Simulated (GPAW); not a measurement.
# NaF (Villiaumite): plasmons and their dispersion

Wanted: the plasmon energy of NaF (Villiaumite) and how it moves with q.

Calculated with GPAW 26.7.0; DFT, LDA, plane-wave PAW (GPAW data sets), scalar-relativistic, RPA, finite momentum transfer.

### Step 1. Starting point

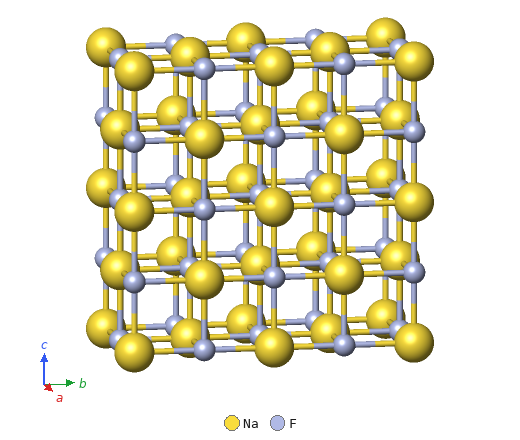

The cell as given, slightly off an axis (sodium yellow, fluorine light blue). 1×2×2 cells are drawn. This picture shows the conventional cell, with its axes. Some periodic images of atoms are drawn too.

### Step 2. Ground state

The self-consistent density comes first; it also tells whether there is a gap, which decides the occupations and the need for a Drude term.

This step: DFT, LDA, plane-wave PAW (GPAW data sets), scalar-relativistic, ground state (GPAW 26.7.0).

gs.py

```python
from ase import Atoms
from ase.dft.bandgap import bandgap
from gpaw import GPAW, PW, FermiDirac

atoms = Atoms(['Na', 'F'],
              cell=[[0.000000000000, 2.320000000000, 2.320000000000],
                    [2.320000000000, 0.000000000000, 2.320000000000],
                    [2.320000000000, 2.320000000000, 0.000000000000]],
              scaled_positions=[[0.000000000000, 0.000000000000, 0.000000000000],
                                [0.500000000000, 0.500000000000, 0.500000000000]],
              pbc=[True, True, True])
atoms.calc = GPAW(mode=PW(400), xc='LDA', kpts={'size': (8, 8, 8), 'gamma': True},
                  occupations=FermiDirac(0.05), maxiter=150, txt='gs.txt')
print('energy (eV)', atoms.get_potential_energy())
print('Fermi level (eV)', atoms.calc.get_fermi_level())
print('valence electrons', atoms.calc.get_number_of_electrons())
print('gap (eV)', bandgap(atoms.calc, output=None)[0])
print('direct gap (eV)', bandgap(atoms.calc, direct=True, output=None)[0])
atoms.calc.write('gs.gpw')
```

The run is started by

```
$ OMP_NUM_THREADS=1 python gs.py
```

Numbers of over 12 decimals in the logs are rounded to 6 here.

Log:

```text
__  _  _
 | _ |_)|_||  |
 |__||  | ||/\| - 26.7.0

Versions:
  Python: 3.12.14
  ASE:    3.29.0
  Numpy:  2.5.5
  Scipy:  1.18.1
  Libxc:  7.0.0

Input parameters:
  mode=PW(ecut=400.0),
  kpts=MonkhorstPack(size=(8, 8, 8), gamma=True),
  maxiter=150,
  occupations=Occupations(name='fermi-dirac', width=0.05, fixmagmom=False),
  xc=XC(name='LDA')

Diagonalizing LCAO Hamiltonian
Converting LCAO to pw mode

[...]
|          1 |       -20.952 |     2.000 |
|          2 |       -20.952 |     2.000 |
[...]
|          9 |        24.530 |     0.000 |
|         10 |        24.530 |     0.000 |

Gap: 5.912 eV
Transition (v -> c):
  (s=0, k=0, n=6, [0.00, 0.00, 0.00]) -> (s=0, k=0, n=7, [0.00, 0.00, 0.00])
No difference between direct/indirect transitions

--- standard output ---
energy (eV) -8.153554
Fermi level (eV) -0.204313
valence electrons 14.0
gap (eV) 5.911788
direct gap (eV) 5.911788
[key lines of the parts left out:]
Converged in 8 steps
Free energy:      -8.153554
dipole moment: (-4.363573, -4.363573, -4.363573)  # |e|*Ang
```

Run time: 3.1 s. Hardware: 1 thread of Arm Neoverse V2, shared host; peak memory 0.12 GiB.

Read-outs, printed or worked out from the files:

```
energy                 : -8.154 eV
Fermi energy           : -0.2043 eV
gap on the k-mesh      : 5.912 eV
direct gap on the mesh : 5.912 eV
electrons              : 14
```

There is a gap, 5.91 eV on this mesh (points off the mesh can give less).

### Step 3. Bands for the response

At the fixed density, many empty bands are solved on the mesh of the response, since the spectrum sums over them.

This step: DFT, LDA, plane-wave PAW (GPAW data sets), scalar-relativistic, bands at fixed density (GPAW 26.7.0).

nscf.py

```python
from ase.dft.bandgap import bandgap
from gpaw import GPAW, FermiDirac

calc = GPAW('gs.gpw').fixed_density(kpts={'size': (16, 16, 16), 'gamma': True}, nbands=28, convergence={'bands': 22},
                                    occupations=FermiDirac(0.001), txt='nscf.txt')
print('gap (eV)', bandgap(calc, output=None)[0])
print('direct gap (eV)', bandgap(calc, direct=True, output=None)[0])
print('top band over the Fermi level (eV)', min(calc.get_eigenvalues(kpt=k)[21] for k in range(len(calc.get_ibz_k_points()))) - calc.get_fermi_level())
calc.write('full.gpw', mode='all')
```

The run is started by

```
$ OMP_NUM_THREADS=1 python nscf.py
```

Log:

```text
Diagonalizing LCAO Hamiltonian
Converting LCAO to pw mode
convergence criteria:
- Maximum integral of absolute [eigenst]ate change: 4e-08 eV^2 / valence electron
maximum number of iterations: 150

SCF iterations
|iter     |      energy | eigst |  dens |
|iter:   1||             | +3.04 |       |
|iter:   2||             | +1.08 |       |
|iter:   3||             | -1.48 |       |
|iter:   4||             | -3.26 |       |
|iter:   5||             | -5.12 |       |
|iter:   6||             | -6.56 |       |
|iter:   7||             | -7.48c|       |
SCF steps: 7
  __  _  _
 | _ |_)|_||  |
 |__||  | ||/\| - 26.7.0

Versions:
  Python: 3.12.14
  ASE:    3.29.0
  Numpy:  2.5.5
  Scipy:  1.18.1
  Libxc:  7.0.0

Input parameters:
  mode=PW(ecut=400.0),
  convergence={'bands': 22},
  gpts=array([16, 16, 16]),
  kpts=MonkhorstPack(size=(16, 16, 16), gamma=True),
  maxiter=150,
  nbands=28,
  occupations=Occupations(name='fermi-dirac', width=0.001, fixmagmom=False),
  parallel={},
  xc=XC(name='LDA')

--- standard output ---
gap (eV) 5.911788
direct gap (eV) 5.911788
top band over the Fermi level (eV) 36.795133
```

The job ended after 21 s (1 thread; peak memory 0.17 GiB).

### Step 4. Loss at finite momentum

At finite momentum transfer the loss function −Im 1/ε shows plasmons and single-particle transitions.

This step: DFT, LDA, plane-wave PAW (GPAW data sets), scalar-relativistic, RPA, finite momentum transfer (GPAW 26.7.0).

eels.py

```python
import numpy as np
from gpaw.response.df import DielectricFunction

df = DielectricFunction('full.gpw', frequencies={'type': 'nonlinear', 'domega0': 0.03, 'omega2': 8},
                        ecut=50,
                        eta=0.1,
                        nbands=22,
                        txt='df.txt')
for i, q_c in enumerate([[0.0625000000, 0.0625000000, 0.0625000000], [0.1250000000, 0.1250000000, 0.1250000000], [0.1875000000, 0.1875000000, 0.1875000000], [0.3750000000, 0.3750000000, 0.3750000000], [0.5000000000, 0.5000000000, 0.5000000000]]):
    df.get_eels_spectrum(xc='RPA', q_c=np.array(q_c), filename=f'eels_{i}.csv')
```

The run is started by

```
$ OMP_NUM_THREADS=1 python eels.py
```

Log:

```text
Using integrator: PointIntegrator
NonLinearFrequencyDescriptor(from 0.000 to 68.379 eV, 503 points)
Nonperiodic BCs:  [False False False]
Using integrator: PointIntegrator
NonLinearFrequencyDescriptor(from 0.000 to 68.379 eV, 503 points)
Nonperiodic BCs:  [False False False]

Calculating chi0 body with:
    Ground state adapter containing:
    Number of spins: 1
    Number of kpoints: 4096
    Number of irreducible kpoints: 145
    Number of completely occupied states: 7
    Number of partially occupied states: 7

    Linear response parametrization:
    q_c: [0.0625, 0.0625, 0.0625]
    Number of frequency points: 503
    Planewave cutoff: 50.0
    Number of bands: 22
    Number of planewaves: 15
    Broadening (eta): 0.1

Integrating chi0 body.

Symmetries of q_c:
    Direct symmetries (Uq -> q): 6
    Indirect symmetries (TUq -> q): 0
In total 6 allowed symmetries.

816 groups of equivalent kpoints. 80.078125% reduction.

Integral kind: spectral function
```

Run time: 31 s. Hardware: 1 thread; peak memory 0.2 GiB.

Numbers from this step:

| Property | Result |
| --- | --- |
| centre of weight of the strongest loss peak in the window | 20.79 eV |

The loss function −Im 1/ε(q,E) has structure finer than the step of the table below, so its rows give means over 2.5 eV, whole bins alone (the curve runs from 0 to 29.9 eV). Peaks (eV: height): q = 0.15 Å⁻¹ 11.18: 0.326, 14.49: 0.547, 20.57: 0.946, 24.35: 0.549; q = 0.29 Å⁻¹ 11.25: 0.338, 14.40: 0.556, 20.57: 0.903, 24.35: 0.523; q = 0.44 Å⁻¹ 11.33: 0.317, 14.40: 0.535, 20.57: 0.830, 24.35: 0.486; q = 0.88 Å⁻¹ 13.69: 0.405, 14.68: 0.373, 21.08: 0.607; q = 1.17 Å⁻¹ 13.43: 0.335, 15.05: 0.314, 21.22: 0.499.

The momentum lies along (0.58, 0.58, 0.58). Table of loss function −Im 1/ε(q,E) by energy loss; means over each step:

| energy loss (eV) | q = 0.15 Å⁻¹ | q = 0.29 Å⁻¹ | q = 0.44 Å⁻¹ | q = 0.88 Å⁻¹ | q = 1.17 Å⁻¹ |
| --- | --- | --- | --- | --- | --- |
| 2.5 | 0.00105 | 1.0e-3 | 9.2e-4 | 6.6e-4 | 4.9e-4 |
| 5.0 | 0.00943 | 0.00657 | 0.00427 | 0.00201 | 0.00134 |
| 7.5 | 0.126 | 0.119 | 0.107 | 0.0530 | 0.0228 |
| 10.0 | 0.222 | 0.214 | 0.203 | 0.160 | 0.118 |
| 12.5 | 0.248 | 0.253 | 0.255 | 0.247 | 0.207 |
| 15.0 | 0.466 | 0.458 | 0.437 | 0.336 | 0.268 |
| 17.5 | 0.366 | 0.357 | 0.341 | 0.270 | 0.212 |
| 20.0 | 0.595 | 0.578 | 0.550 | 0.434 | 0.352 |
| 22.5 | 0.498 | 0.495 | 0.490 | 0.451 | 0.399 |
| 25.0 | 0.378 | 0.374 | 0.370 | 0.335 | 0.296 |
| 27.5 | 0.254 | 0.254 | 0.253 | 0.242 | 0.226 |

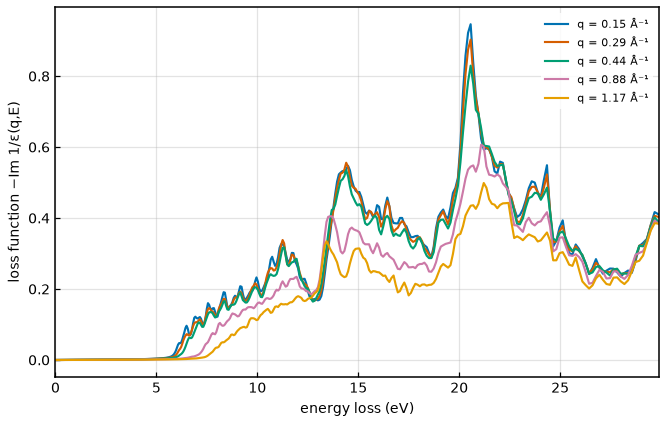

Loss function −Im 1/ε(q,E), plotted against energy loss.

### Step 5. Outcome

```json
{"centre of weight of the strongest loss peak in the window (loss at finite momentum, q = 0.15 per Å)": "20.8 eV"}
```

**Reading.** At q = 0.15 Å⁻¹ the loss function has distinct maxima near 14.5 eV, 16.4 eV, 20.5 eV and 24.3 eV. Loss at finite momentum: the centre of weight of the main loss peak, taken over the points above half height, moves from 20.8 eV at q = 0.15 Å⁻¹ to 21.3 eV at 0.44 Å⁻¹. Heights and fine structure depend on the k-mesh and the broadening typed. The window ends at 30 eV, and stronger loss can lie above it. Excitons are missing, and the LDA gap sets the onset of loss too low as a rule.

[Machine, clock and banner lines and Python warnings are left out of the logs.]

[Logs are printed without paths, hosts, clocks, repeated set-up lines and the standing remarks that a program may print on its own settings, such as how far it seeks lower states.]

[Hosts, paths, dates, database ids (printed as entryN), source tags and the programs' standing remarks are cut or masked in the printed files.]
